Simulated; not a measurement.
# Ba: energies, forces and stress near the listed structure, part 2 of 2

Aim: see how energy, forces, stress and gap of Ba answer to moves of single atoms, further strains and shifts, swapped elements, distortions that keep the symmetry. Nothing is relaxed unless a step says so.

DFT PBE, scalar-relativistic, plane waves, PAW.

## Step 9: A distortion of lower symmetry

What differs from the listed cell: strain xx, yy, zz, yz, xz, xy = +0.8, +2.0, -4.6, +0.0, -1.0, +0.0 %; atoms moved by 0.15 Å root mean square, at most 0.15 Å.

The input, input.yaml:

```yaml
crystal:
  lattice:
    - [3.6198973183, -2.5665879195, -0.0352353003]
    - [3.6198973183, 2.5665879195, -0.0352353003]
    - [-0.0705343432, 0.0, 6.8577212918]
  atoms:
    - { symbol: Ba, position: [0.7169754584, 0.2830245416, 0.25] }
    - { symbol: Ba, position: [0.2830245416, 0.7169754584, 0.75] }
basis:
  ecutwfc: 420
kpoints:
  mp_grid: { grid: [10, 10, 6] }
hamiltonian:
  xc: pbe
scf:
  occupations: { method: gaussian, width: 0.1 }
output:
  forces: true
  stress: true
  eigenvalues: true
  populations: true
  write_density: true
  write_potential: true
  elf: true
  volumetric_format: npy
```

Started as:

```
$ dft run input.yaml --threads 1 --pin off --max-ram 1331MiB --backend cpu --events-out ev --progress --plain --runs-dir out
```

What it wrote (excerpt; [...] marks lines left out):

```text
Warning: RAYON_NUM_THREADS=1 ignored (pool sized by the plan → 1); use --threads N
[...]
Pseudopotentials: kind: paw
Pseudopotential: Ba, paw, valence charge 10, recommended cutoff 420 eV (normal), Ba.paw
Functional definition: PBE
[...]
Crystal: 2 atoms, lattice volume = 127.414 Å³
Basis set: ecut = 420 eV, 2501 PW (Γ), exchange–correlation on 60×60×96 points (8 copies of the dense FFT grid, shifted against one another)
Bands: 14, of which v1, the nominal top of the filled ones, is band 10 counted from 1 (9 counted from 0)
Symmetry: 4 space group operations
Space group: C2/c (ITA 15), of the structure as read, at distance tolerance 5.0e-5 Å
k-points: 172 of 600
[...]
SCF iter   1: F=—  HF=-11899.028373 eV  |F-HF|=—  |Δ(HF+E_count)|=         —  Δρ=1.01e-3  dr2=2.29e-3  ethr=1.77e-3  ⟨swp⟩=6.3  Hψ=15900  notcnv=0
[...]
SCF iter   6: F=-11899.028189 eV  HF=-11899.028189 eV  |F-HF|=5.38e-9  |Δ(HF+E_count)|=   8.56e-8  Δρ=2.84e-6  dr2=1.96e-8  ethr=5.00e-10  ⟨swp⟩=11.0  Hψ=20703  notcnv=0
[...]
SCF converged after 6 iterations
Free energy (F): -11899.028189 eV
[...]
E sigma→0 (E₀):  -11899.021789 eV
Entropy (-TS):   -0.012799 eV (-6.399 meV/atom)
Fermi energy:    5.724329 eV
[...]
--- Forces (eV/Å), atoms counted from 1 ---
  atom   1  Ba    -0.00000000    -0.26414430     0.00000000
  atom   2  Ba     0.00000000     0.26414430    -0.00000000
[...]
--- Stress (GPa, compression-positive) ---
       -0.651159       0.000000       0.049037
        0.000000      -0.215363       0.000000
        0.049037       0.000000       0.679660
  P = ⅓ Tr σ = -0.0623 GPa (-0.623 kbar)
--- Band table (eV; the first three rows and the last of 172) ---
  k-point 0: bands = ["-23.1596", "-23.1023", "-8.6147", "-8.2910", "-8.1335", "-8.1262", "-8.1121", "-8.0782", "3.0231", "4.9426", "6.3979", "7.1485", "7.4312", "7.5869"]
[...]
--- Löwdin populations: 2 sites ---
  site symbol       q [e]
     0     Ba      9.4006
     1     Ba      9.4006
  spilling = 0.059942 (of n_electrons = 20.000000)
```

Wall time 55 s (1 thread of an x86-64 CPU, shared host); peak memory 0.55 GiB.

Site by site:

```
atom  Löwdin electrons
 Ba1              9.40
 Ba2              9.40
```

The Löwdin counts miss 1.20 of the 20 electrons, which the atomic orbitals do not span, so they are no charges.

Axes a, b and c in the maps are those of this run's conventional cell (a, b, c = 7.240, 5.133, 6.858 Å).

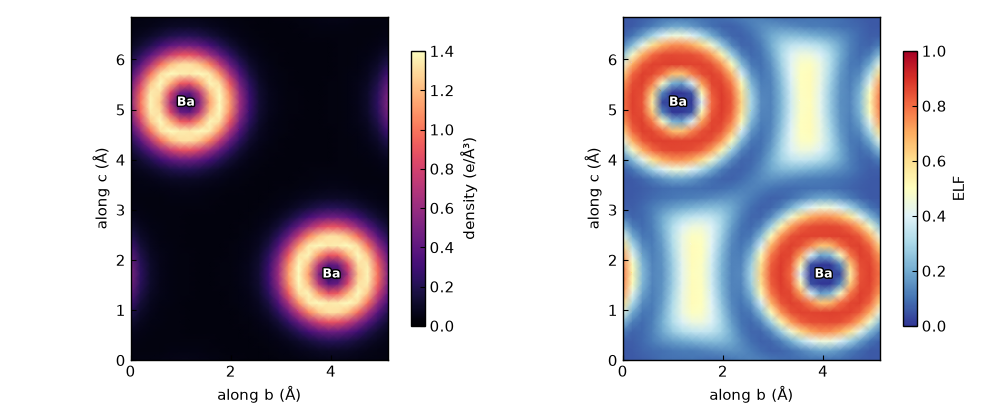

Density (left) and ELF (right) in a lattice plane of the grid's cell (edges 5.13 and 6.86 Å, at 0.500 of the third edge), which holds Ba. Only atoms in the plane are labelled. Both are smooth fields of the valence electrons: close to the nuclei they are not physical.

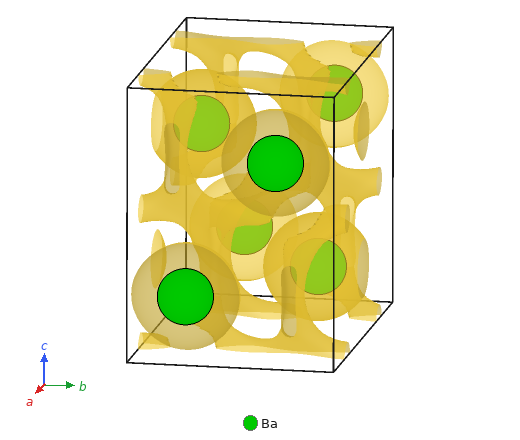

Surface of ELF = 0.47, drawn in one cell.

Outside the cores ELF peaks at 0.53 between the atoms, 2.7 Å from Ba.

## Step 10: A distortion that keeps the symmetry

What differs from the listed cell: strain xx, yy, zz, yz, xz, xy = +7.6, -1.4, -1.3, +0.0, +0.0, +0.0 %; atoms moved by 0.10 Å root mean square, at most 0.10 Å.

The input, input.yaml:

```yaml
crystal:
  lattice:
    - [3.8664007494, -2.4822716278, 0.0]
    - [3.8664007494, 2.4822716278, 0.0]
    - [0.0, 0.0, 7.0942018778]
  atoms:
    - { symbol: Ba, position: [0.7666396444, 0.2333603556, 0.25] }
    - { symbol: Ba, position: [0.2333603556, 0.7666396444, 0.75] }
basis:
  ecutwfc: 420
kpoints:
  mp_grid: { grid: [10, 10, 6] }
hamiltonian:
  xc: pbe
scf:
  occupations: { method: gaussian, width: 0.1 }
output:
  forces: true
  stress: true
  eigenvalues: true
  populations: true
```

Started as:

```
$ dft run input.yaml --threads 1 --pin off --max-ram 1331MiB --backend cpu --events-out ev --progress --plain --runs-dir out
```

What it wrote:

```text
Warning: RAYON_NUM_THREADS=1 ignored (pool sized by the plan → 1); use --threads N
Engine: dft, x86_64-unknown-linux-gnu
Pseudopotentials: kind: paw
Pseudopotential: Ba, paw, valence charge 10, recommended cutoff 420 eV (normal), Ba.paw
Functional definition: PBE
  parameter kappa = 0.804
  parameter beta = 0.06672455060314922
  exchange = pbe_x(kappa = kappa, mu = beta*pi^2/3)
  correlation = pbe_c(beta = beta)
Crystal: 2 atoms, lattice volume = 136.173 Å³
Basis set: ecut = 420 eV, 2659 PW (Γ), exchange–correlation on 64×64×96 points (8 copies of the dense FFT grid, shifted against one another)
Bands: 14, of which v1, the nominal top of the filled ones, is band 10 counted from 1 (9 counted from 0)
Symmetry: 8 space group operations
Space group: Cmcm (ITA 63), of the structure as read, at distance tolerance 5.1e-5 Å
k-points: 124 of 600
Non-local potential: Ba, projectors of the file, l = 0: 3, l = 1: 2, l = 2: 2, l = 3: 2
PAW form: soft (Blöchl's): semilocal exchange-correlation on the pseudo side does not see the compensation charge
PAW one-centre angular grid: Ba, 194 points (default); XC on 64 Gauss nodes
Initial density: superposition of atomic densities (neutral atoms: chi_scale 0, normalization atom), corrected by the library's trained network
Initial wavefunctions: pseudopotential atomic-orbital guess
Functional: x = pbe(κ = 0.804, μ = 0.2195149727645171), c = pbe(β = 0.06672455060314922)
SCF iter   1: F=—  HF=-11899.022046 eV  |F-HF|=—  |Δ(HF+E_count)|=         —  Δρ=9.10e-4  dr2=1.59e-3  ethr=1.77e-3  ⟨swp⟩=6.4  Hψ=11632  notcnv=0
preconditioner: auto → Kerker (q_TF=auto, 1.982 Å⁻¹)  [metal: Δε(μ)=0.010 eV  Ē_g=1.612 eV  σ=0.100 eV  W_gap=0.06  n_scr=22 (ndim 8)  ℏωp=6.4 eV  f_vac=0.000  D(μ)=2.52/eV (n_scr^D=18)]
SCF iter   2: F=—  HF=-11899.022020 eV  |F-HF|=—  |Δ(HF+E_count)|=   2.56e-5  Δρ=6.29e-4  dr2=7.55e-4  ethr=7.95e-6  ⟨swp⟩=2.1  Hψ=3775  notcnv=0
SCF iter   3: F=—  HF=-11899.022098 eV  |F-HF|=—  |Δ(HF+E_count)|=   7.76e-5  Δρ=1.27e-4  dr2=1.79e-5  ethr=3.78e-6  ⟨swp⟩=3.0  Hψ=2988  notcnv=0
SCF iter   4: F=—  HF=-11899.022098 eV  |F-HF|=—  |Δ(HF+E_count)|=   6.67e-8  Δρ=5.71e-5  dr2=2.48e-6  ethr=8.95e-8  ⟨swp⟩=3.0  Hψ=2848  notcnv=0
SCF iter   5: F=—  HF=-11899.022099 eV  |F-HF|=—  |Δ(HF+E_count)|=   9.81e-7  Δρ=6.98e-6  dr2=1.15e-7  ethr=1.24e-8  ⟨swp⟩=2.8  Hψ=2822  notcnv=0
SCF iter   6: F=-11899.022099 eV  HF=-11899.022099 eV  |F-HF|=2.03e-9  |Δ(HF+E_count)|=   4.20e-8  Δρ=1.91e-6  dr2=7.95e-9  ethr=5.00e-10  ⟨swp⟩=5.4  Hψ=8664  notcnv=0
SCF 1 converged in 6 iterations: F = -11899.022099 eV  dr2 = 7.95e-9
SCF converged after 6 iterations
Free energy (F): -11899.022099 eV
Harris-Foulkes:  -11899.022099 eV  (|F-HF|=2.03e-9)
Internal energy: -11899.009556 eV  (E = F + TS)
E sigma→0 (E₀):  -11899.015828 eV
Entropy (-TS):   -0.012543 eV (-6.271 meV/atom)
Fermi energy:    5.258699 eV
--- Per-component energies (eV) ---
  E_band       = -183.457170
  E_kinetic    = 331.672176
  E_local      = -795.293862  (includes V_loc(G=0)·N_el)
  E_nonlocal   = 113.986528
  E_hartree    = 251.974162
  E_xc         = -332.408777
  E_vxc        = -266.303276  (∫ρ·V_xc dr)
  E_paw        = -10451.568515  (= ΣΔE_a)
  E_vpaw       = -71.466289  (= ΣTr[D̂ρ^β])
  E_aug_tail   = -0.000003  (compensation charges beyond the density's cutoff)
  E_ewald      = -1017.371264
  E_smearing   = -0.012543  (= −TS)
  E_closure    = 0.000000  (closes the sum)
  Σ components = -11899.022099   (vs F -11899.022099, Δ=0.00e0)
--- Forces (eV/Å), atoms counted from 1 ---
  atom   1  Ba     0.00000000     0.12615431     0.00000000
  atom   2  Ba     0.00000000    -0.12615431     0.00000000
  max |Σ_I F_I| component: 0.00e0 eV/Å
--- Stress (GPa, compression-positive) ---
       -1.525437       0.000000       0.000000
        0.000000      -0.342120       0.000000
        0.000000       0.000000       0.279493
  P = ⅓ Tr σ = -0.5294 GPa (-5.294 kbar)
--- Band table (eV; the first three rows and the last of 124) ---
  k-point 0: bands = ["-23.7469", "-23.7042", "-9.1466", "-8.8765", "-8.7621", "-8.7385", "-8.7263", "-8.7015", "2.5800", "4.4804", "6.2707", "6.4560", "6.7199", "6.8535"]
  k-point 1: bands = ["-23.7441", "-23.7071", "-9.1192", "-8.8682", "-8.7605", "-8.7401", "-8.7361", "-8.7318", "2.7066", "4.4002", "6.3033", "6.3247", "6.7497", "6.9731"]
  k-point 2: bands = ["-23.7363", "-23.7149", "-9.0431", "-8.8560", "-8.8024", "-8.7624", "-8.7561", "-8.7444", "3.0627", "4.0865", "6.2043", "6.4817", "6.7153", "7.0169"]
  k-point 123: bands = ["-23.7078", "-23.7078", "-8.9936", "-8.9936", "-8.9169", "-8.9169", "-8.8554", "-8.8554", "5.1071", "5.1071", "5.3039", "5.3039", "6.8135", "6.8135"]
--- Löwdin populations: 2 sites ---
  site symbol       q [e]
     0     Ba      9.4349
     1     Ba      9.4349
  spilling = 0.056505 (of n_electrons = 20.000000)
```

Run time: 33 s. Hardware: 1 thread of an x86-64 CPU, shared host.

The SCF converged, but the job hit its time limit in the analysis after it, so its record is incomplete and it isn't used below.

## Step 11: Summary of results

What follows sums up all 2 parts.

| step | case | energy (meV/atom) | pressure (GPa) | largest force (eV/Å) | gap on the mesh (eV) |
| --- | --- | --- | --- | --- | --- |
| 2 | a distortion of lower symmetry | +0.0 | -0.1 | 0.17 | 0.00 |
| 4 | substitution of an element, cell strained: Ba → Ca | n/a | -2.5 | 0.02 | 0.00 |
| 6 | a change within a subgroup | +35.2* | -1.0 | 0.05 | 0.00 |
| 7 | a change within the space group | -5.2 | 0.2 | 0.10 | 0.00 |
| 8 | a single atom displaced | -10.0 | -0.2 | 0.04 | 0.00 |
| 9 | a distortion of lower symmetry | +17.0 | -0.1 | 0.26 | 0.00 |
| 10 | a distortion that keeps the symmetry | timeout |  |  |  |

Energies are counted from step 2, with the smearing taken to zero; a star marks another k mesh, which can shift energies by itself, so starred rows don't rank against the others. Other atoms or functionals have another zero of energy (n/a). A gap of 0.00 means none on the mesh at this level.

In words: Among the distorted cells of the listed formula and level the largest force, 0.26 eV/Å, comes in step 9, shared by 2 atoms. The pressure is 0.2 GPa in the smallest cell and -1.0 GPa in the largest; between them shape and moved atoms count too. The distorted cells of the listed formula and level show no gap on the mesh.
